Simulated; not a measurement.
# Bands by layer and vacuum level of bilayer T-MnCl2, part 3 of 4

How far below the vacuum do the levels of bilayer T-MnCl2 lie, and where along the normal do they sit?

DFT, r2SCAN, plane-wave PAW, default files, scalar-relativistic.

So far, gap on the k-mesh (eV): step 2 (the crystal that the slab is cut from) 2.87.

## Step 4: Bands by layer (continued)

Peaks of A(k,E) at the labelled points: for each region the eleven nearest the zero at most, each over 6 % of that point's highest, and the highest may be left out; weight and spread sum the levels within three half widths or 0.3 eV, so near peaks share levels. Peaks of the spectral function, the first 40 of 99 rows:

```
point  weight on  E (eV)  A (1/eV)  weight near the peak  rms spread of levels (eV)
    K      total   -4.48     15.13                     8                      0.157
    K      total   -4.28     11.68                     6                      0.149
    K      total   -3.96     13.78                     4                      0.064
    K      total   -3.52     13.59                     6                      0.133
    K      total   -3.26     13.61                     6                      0.131
    K      total   -2.52     15.31                     4                      0.028
    K      total    -2.1     9.331                     2                          0
    K      total   -1.72      16.3                     4                      0.007
    K      total    -0.4      13.2                     4                      0.042
    K      total    3.58     10.27                     6                      0.095
    K      total    3.76     17.18                     6                      0.095
    K        top   -4.48     5.256                 2.395                      0.149
    K        top   -4.28     3.292                 1.811                      0.132
    K        top   -3.96     4.723                 1.192                      0.046
    K        top   -3.52     5.379                 2.065                      0.119
    K        top   -3.26     3.917                 2.059                      0.138
    K        top   -2.54      4.63                 1.228                       0.03
    K        top    -2.1     4.196                 0.926                          0
    K        top   -1.72     7.394                 1.825                      0.007
    K        top    -0.4     5.269                 1.592                      0.042
    K        top    3.58     4.643                 2.769                      0.094
    K        top    3.76     8.025                 2.769                      0.094
    K     middle   -4.28     4.635                 2.156                      0.146
    K     middle   -4.08     4.182                  2.31                      0.148
    K     middle   -3.92     4.101                 1.471                      0.082
    K     middle    -3.6     3.822                 0.824                      0.029
    K     middle   -3.26     5.337                 1.738                       0.07
    K     middle   -2.52     5.439                 1.384                       0.02
    K     middle   -2.12     0.657                 0.084                          0
    K     middle   -1.72     1.236                 0.285                      0.006
    K     middle    -0.4       2.3                 0.716                      0.045
    K     middle    3.56     0.695                 0.328                      0.101
    K     middle    3.76     0.824                 0.328                      0.101
    Γ      total   -4.48     5.455                     2                      0.106
    Γ      total    -4.1     19.88                     5                      0.012
    Γ      total   -2.78     16.54                     5                      0.109
    Γ      total    -2.5     8.507                    10                      0.236
    Γ      total   -2.28     21.63                    10                      0.165
    Γ      total   -1.98     24.28                    16                      0.193
    Γ      total   -1.84     24.31                    12                      0.114
```

The DOS has structure finer than the step of the table below, so its rows give means over 1 eV, whole bins alone (the curve runs from -17.8 to 5.65 eV). Peaks (eV: height): total -15.2: 15.5, -4.1: 11.4, -2.9: 12.3, -2.1: 14.2; Cl 3p -4.5: 7.36, -4.1: 8.18, -2.9: 10.7, -0.3: 4.49; Mn 3d -2.1: 8.50, -0.3: 4.40, 3.8: 9.72, 4.3: 7.91; Mn 4s -15.7: 0.502, -4.7: 0.516; Mn 4p* -4.1: 0.113, -3.0: 0.136, 3.2: 0.253, 4.3: 0.303.

* holds the states left over by the projection beside any projected weight of its own. The DOS by E, zero at the valence-band maximum; means over each step; values in states/eV/cell:

```
E (eV)    total    Cl 3p    Mn 3d    Mn 4s   Mn 4p*    Cl 3s
   -17        0        0        0        0        0        0
   -16     1.27  0.00947  0.00237    0.191   6.3e-4     1.07
   -15     6.73   0.0295    0.109    0.136  0.00417     6.44
   -14        0        0        0        0        0        0
   -13        0        0        0        0        0        0
   -12        0        0        0        0        0        0
   -11        0        0        0        0        0        0
   -10        0        0        0        0        0        0
    -9        0        0        0        0        0        0
    -8        0        0        0        0        0        0
    -7        0        0        0        0        0        0
    -6  0.00735  0.00522   9.2e-4  0.00112   3.8e-5   4.6e-5
    -5     3.23     2.42    0.409    0.322   0.0252   0.0519
    -4     8.52     6.22     1.92    0.214   0.0898   0.0813
    -3     8.46     7.13     1.18   0.0336   0.0951   0.0264
    -2     9.44     4.54     4.78   0.0430   0.0506   0.0211
    -1    0.848    0.345    0.490  0.00106  0.00608  0.00643
     0     3.49     1.73     1.72   4.8e-4   0.0215   0.0241
     1        0        0        0        0        0        0
     2   1.6e-5        0   1.4e-5        0   1.4e-6        0
     3     2.30   0.0561     2.09   0.0160    0.131  0.00290
     4     6.40    0.390     5.79   0.0246    0.170   0.0255
     5     1.63    0.188     1.13    0.193   0.0576   0.0531
```

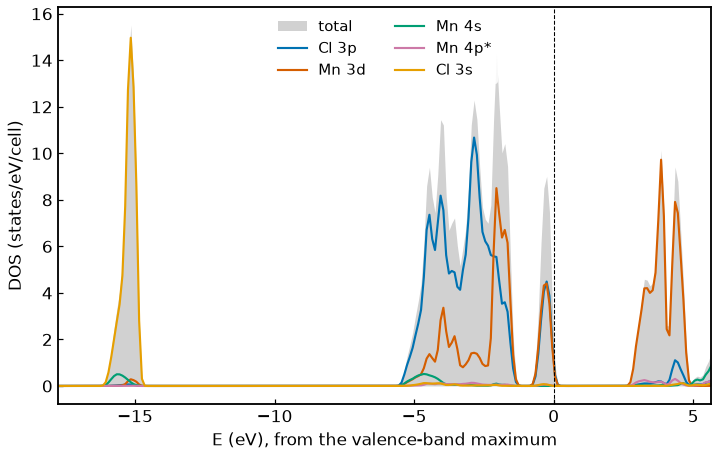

DOS against E.

Sums over each group's atoms; a table of it gives point samples, which can step over narrow peaks. The DOS of the group by E, zero at the valence-band maximum; 7 of 10 lines; values in states/eV:

```
E (eV)  other layers: Cl 3p  layer 1: Cl 3p  layer 3: Cl 3p  layer 2: Mn 3d  other layers: Mn 3d  layer 2: Mn 4s  other layers: Mn 4s
   -16              0.00198         0.00102          9.6e-4          2.3e-4               2.3e-4          0.0617               0.0617
   -14                    0               0               0               0                    0               0                    0
   -12                    0               0               0               0                    0               0                    0
   -10                    0               0               0               0                    0               0                    0
    -8                    0               0               0               0                    0               0                    0
    -6                    0               0               0               0                    0               0                    0
    -4                 3.54            1.74            1.80            1.26                 1.26          0.0889               0.0889
    -2                 2.39            1.19            1.20            3.50                 3.50          0.0354               0.0354
     0                0.776           0.383           0.393           0.696                0.696          1.1e-4               1.1e-4
     2                    0               0               0               0                    0               0                    0
     4               0.0814          0.0419          0.0395            2.68                 2.68          0.0110               0.0110
```

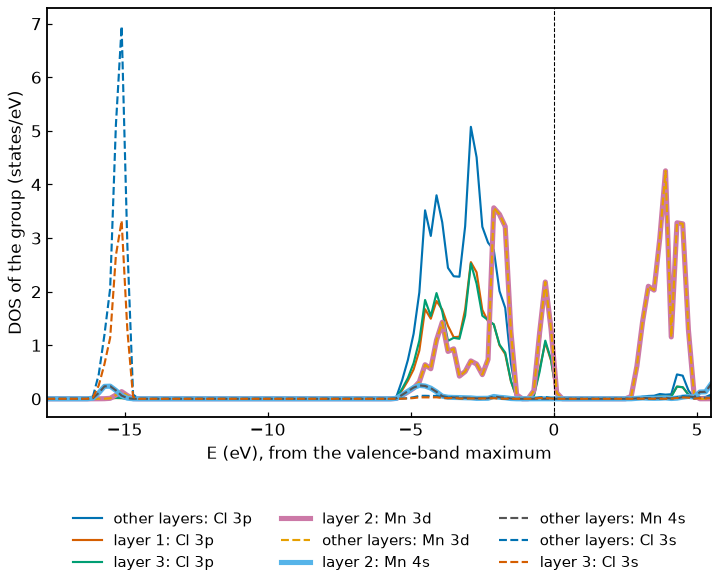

DOS of the group against E.

Simulated valence spectra by photon energy, shown to 13 eV, since a deeper line would dwarf them at some energies; the 100 % can be that line's tail at the edge; this run's widths, added to any smearing of the DOS itself: Gaussian 0.3 eV, Lorentzian 0.1 eV plus 0.08 an eV of depth. Intensity against binding energy, zero at the valence-band maximum; values in % of the maximum within 13 eV:

```
binding energy (eV)  21.2 eV  40.8 eV  250 eV  1486.7 eV  5950 eV
                 -1     1.32     1.19    1.45       1.91     2.74
                  0     24.6     29.3    31.6       32.1     26.2
                  1     7.76     9.76    10.4       10.6     9.86
                  2     69.1     96.1    98.7       93.6     70.8
                  3     92.4     30.2    61.7       92.9     85.7
                  4     76.8     37.4    60.3       85.7     93.8
                  5     30.4     10.8    21.1       36.1     55.6
                  6     4.32     1.86    3.29       5.91     10.7
                  7     1.65    0.860    1.42       3.10     7.45
                  8    0.912    0.587   0.932       2.63     7.91
                  9    0.586    0.499   0.766       2.82     9.79
                 10    0.411    0.508   0.760       3.52     13.3
                 11    0.304    0.618   0.906       5.00     19.8
                 12        -    0.911    1.32       8.18     33.3
```

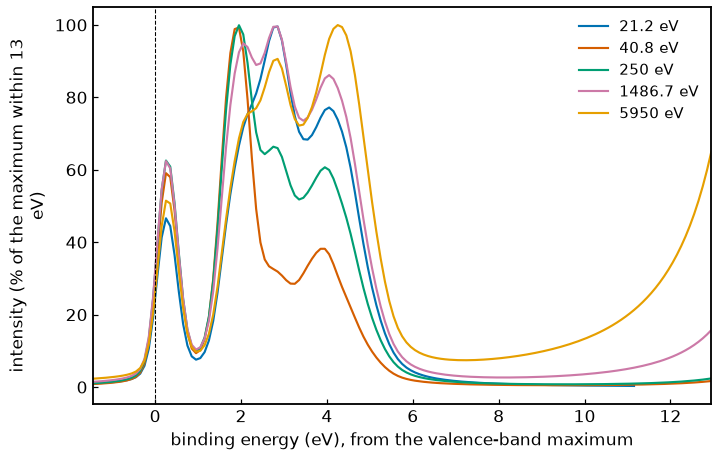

Intensity against binding energy.

Maxima picked by a test of local sharpness, so broad peaks and shoulders can be missing; peaks within 0.45 eV of a curve's cut are left out. Valence peaks, by row:

```
photon energy (eV)  binding energy (eV)  height (% of the maximum within 13 eV)  main shell  its share (%)
              21.2                4.027                                   77.22       Cl 3p          95.97
              21.2                2.827                                     100       Cl 3p          97.53
              21.2               0.2769                                   46.98       Cl 3p          88.39
              40.8                15.18                                   17.27       Cl 3s          93.28
              40.8                3.927                                   38.35       Mn 3d          85.89
              40.8                1.927                                     100       Mn 3d           96.1
              40.8               0.2769                                   59.99       Mn 3d          95.02
               250                15.18                                   24.65       Cl 3s          95.76
               250                3.977                                   60.72       Cl 3p           58.1
               250                2.777                                    66.5       Cl 3p          70.11
               250                1.977                                     100       Mn 3d          71.38
               250               0.2769                                   63.38       Mn 3d          67.97
              1487                15.18                                   172.3       Cl 3s          98.75
              1487                4.027                                   86.15       Cl 3p          76.76
              1487                2.827                                     100       Cl 3p          86.95
              1487                2.077                                   95.05       Cl 3p           60.6
              1487               0.2769                                   63.14       Cl 3p          58.69
              5950                15.18                                   718.8       Cl 3s           98.8
              5950                4.277                                     100       Cl 3p          55.06
              5950                2.827                                   90.88       Cl 3p          83.47
              5950               0.2769                                   52.28       Cl 3p          61.84
```

The planar mean, electrostatic potential oscillates, so the rows of the table below give means over windows of 2 Å about each position, cut where the curve ends. Its maxima inside the range that stand out by 2 % of the span (Å: eV): 8.2: -3.20, 9.8: -3.36, 11.9: 6.47, 14.0: -3.36, 15.6: -3.20. Its minima: 7.6: -4.83, 9.0: -7.16, 10.2: -4.83, 13.6: -4.83, 14.8: -7.16, 16.1: -4.83.

From the valence-band maximum. Planar mean, electrostatic potential against z; means over each step:

```
z (Å)  planar mean, electrostatic potential (eV)
    0                                       6.84
    2                                       6.84
    4                                       6.84
    6                                       5.96
    8                                      -4.16
   10                                      -3.70
   12                                       4.82
   14                                      -4.71
   16                                      -2.87
   18                                       6.49
   20                                       6.84
   22                                       6.84
```

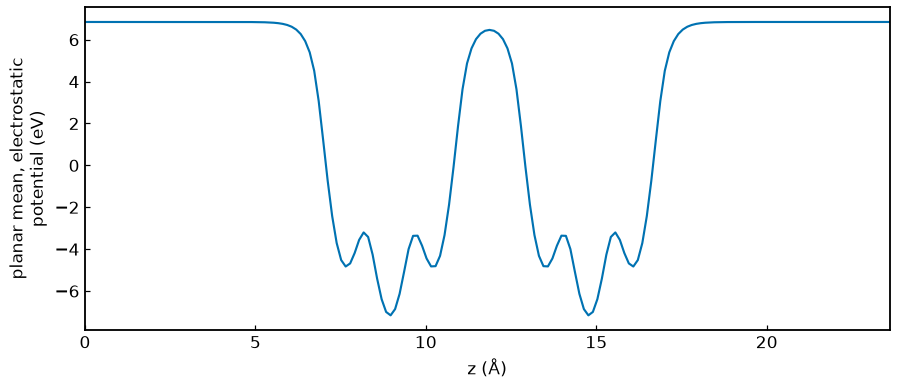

Planar mean, electrostatic potential, plotted against z.

The intensity has structure finer than the step of the table below, so its rows give means over 2 eV, whole bins alone (the curve runs from -17.8 to 1.45 eV). Peaks (eV: height): Cl K-beta -2.9: 99.9; Cl K-beta, E along x -3.0: 102, -0.3: 32.7; Cl K-beta, E along y -3.0: 102, -0.3: 32.7; Cl K-beta, E along z -2.5: 106; Cl L2,3 -15.2: 99.7.

Shapes are the site's partial DOS without matrix elements, which overweights lines from ligand s bands. Table of intensity by emission energy less the core level's binding energy, zero at the valence-band maximum; means over each step; values in % of the unpolarised maximum:

```
emission energy less the core level's binding energy (eV)  Cl K-beta  Cl K-beta, E along x  Cl K-beta, E along y  Cl K-beta, E along z  Cl L2,3  Mn L-alpha
                                                      -16      0.483                 0.409                 0.409                 0.629     54.8       0.641
                                                      -14      0.572                 0.532                 0.532                 0.652     36.0       0.579
                                                      -12      0.755                 0.761                 0.761                 0.741     4.90       0.288
                                                      -10       1.29                  1.32                  1.32                  1.23     1.80       0.397
                                                       -8       2.89                  3.01                  3.01                  2.67    0.949       0.794
                                                       -6       15.0                  16.1                  16.1                  12.9    0.848        3.82
                                                       -4       76.1                  80.0                  80.0                  68.4     2.17        28.6
                                                       -2       66.0                  60.6                  60.6                  76.9    0.842        56.9
                                                        0       19.8                  19.2                  19.2                  20.8    0.673        23.8
```

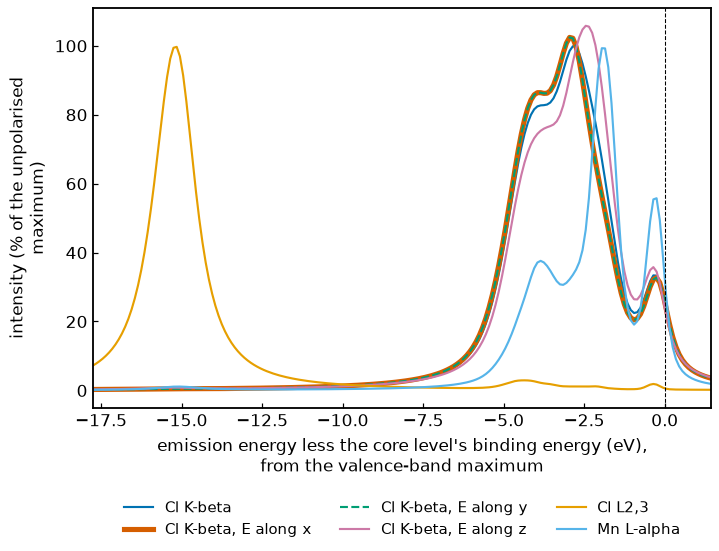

Intensity against emission energy less the core level's binding energy.

Sums over each group's atoms; left-over states aren't shared out by site. Site centres, by row:

```
       group  element  shell  occupied states  centre of occupied part (eV)  centre up to the window's top (eV)
     layer 1       Cl     3s            1.929                        -14.89                              -14.65
     layer 1       Cl     3p            5.608                        -3.033                              -2.816
     layer 2       Mn     4s           0.4707                        -8.222                              -4.364
     layer 2       Mn     3d            5.304                        -2.344                              0.5258
     layer 3       Cl     3s            1.929                        -14.92                              -14.67
     layer 3       Cl     3p            5.607                         -3.07                              -2.854
other layers       Cl     3s            3.858                         -14.9                              -14.66
other layers       Cl     3p            11.21                        -3.051                              -2.835
other layers       Mn     4s           0.4707                        -8.222                              -4.364
other layers       Mn     3d            5.304                        -2.344                              0.5258
```

Window up to 5.6 eV. Shell moments, by row:

```
element  shell  occupied states an atom  centre of occupied part (eV)  rms width of occupied part (eV)  centre up to the window's top (eV)  rms width up to the window's top (eV)
     Cl     3s                    1.929                         -14.9                            1.962                              -14.66                                  2.938
     Cl     3p                    5.607                        -3.051                            1.337                              -2.835                                  1.818
     Mn     4s                   0.4707                        -8.222                            5.386                              -4.364                                  7.591
     Mn    4p*                   0.1465                        -3.247                            1.961                              0.9729                                  3.883
     Mn     3d                    5.304                        -2.344                            1.843                              0.5258                                  3.411
```

The spectra weight each projected shell by its atomic cross section (Dirac–Hartree–Slater) and angular factor, for linear light with the analyser at 0° from the polarisation. Broadening, on top of any smearing of the DOS itself: a Gaussian of 0.3 eV and a Lorentzian of 0.1 eV plus 0.08 times the binding energy (full widths), Fermi edge at 77 K. Each atom is damped by exp[−depth/(λ cos θ)], θ = 0° from the normal, λ from the universal curve. Curves are cut 10 eV under the photon energy, above any shell that the free atom's threshold puts out of reach, or at the lower edge of the window: 11.2 eV at 21.2 eV, 17.8 eV at 40.8 eV, 17.8 eV at 250 eV, 17.8 eV at 1486.7 eV and 17.8 eV at 5950 eV. A star in tables and legends marks shells that hold the states left over by the projection (0.6 % of the filled ones), a stand-in for orbitals that the files don't project on. Dipole terms alone, which is rough above 3 keV; no background, satellites or final-state effects.

Share of each shell in the spectrum's area (%), by photon energy:

```
shell  21.2 eV  40.8 eV  250 eV  1486.7 eV  5950 eV
Cl 3s      0.0     15.1    16.2       53.2     83.9
Cl 3p     94.1      7.6    40.9       34.7     11.4
Mn 4s      0.1      0.6     0.4        1.6      3.3
Mn 3d      5.8     76.7    42.4       10.4      1.3
```

Cross sections used, in Mb an electron:

```
shell  21.2 eV  40.8 eV  250 eV  1486.7 eV  5950 eV
Cl 3s        -     0.19   0.036     0.0012   4.5e-5
Cl 3p      2.7     0.12   0.035     3.8e-4   4.0e-6
Mn 4s    0.060    0.059  0.0068     3.0e-4   1.5e-5
Mn 3d      1.2      1.7   0.091     2.8e-4   1.1e-6
```

Regions along c: top from 14.1 to 20.2 Å, middle from 9.8 to 13.9 Å.

States with weight above 0.08 nearest the zero at K of the zone, within the window kept, -5.4 to 6.5 eV (levels that the program groups as degenerate share a row):

```
E (eV)  weight, total  weight, top  weight, middle  spin
 -2.58           1.00         0.42            0.15  down
 -2.52           1.00         0.40            0.19  down
 -2.51           2.00         0.41            1.04  down
 -2.11           2.00         0.93            0.08    up
 -1.74           1.00         0.47            0.06    up
 -1.72           2.00         0.89            0.17    up
 -1.72           1.00         0.47            0.06    up
 -0.45           1.00         0.40            0.19    up
 -0.39           2.00         0.81            0.32    up
 -0.33           1.00         0.39            0.21    up
```

States with weight above 0.08 nearest the zero at Γ of the zone, within the window kept, -5.4 to 6.5 eV (levels that the program groups as degenerate share a row):

```
E (eV)  weight, total  weight, top  weight, middle  spin
 -2.03           2.00         0.54            0.86    up
 -1.98           2.00         0.54            0.86    up
 -1.97           1.00         0.36            0.24    up
 -1.86           2.00         0.57            0.81  down
 -1.82           2.00         0.54            0.87  down
 -1.75           1.00         0.43            0.09    up
 -1.75           1.00         0.28            0.39  down
 -1.68           1.00         0.34            0.26    up
 -0.03           2.00         0.76            0.47    up
  0.00           2.00         0.74            0.49    up
```

The largest force component on a free atom is 0.037 eV/Å, a little over the usual target of 0.03 eV/Å.

Run time: 20 s on 4 threads of Intel Xeon 6975P-C (Granite Rapids), shared host (SCF, states at listed k-points, fields at the nuclei and DOS, r2SCAN, spin-polarised, MnCl2, 6 atoms, k-mesh 12×12×1, cutoff 500 eV).

(Continued in part 4 of 4.)

[Logs are printed without paths, hosts, clocks, repeated set-up lines and the standing remarks that a program may print on its own settings, such as how far it seeks lower states.]

[Hosts, paths, dates, database ids (printed as entryN), source tags and the programs' standing remarks are cut or masked in the printed files.]

[Maps of the electrostatic potential energy from the program leave out the sawtooth potential of an applied field or a dipole correction, so their vacuum need not be flat; work functions include it.]
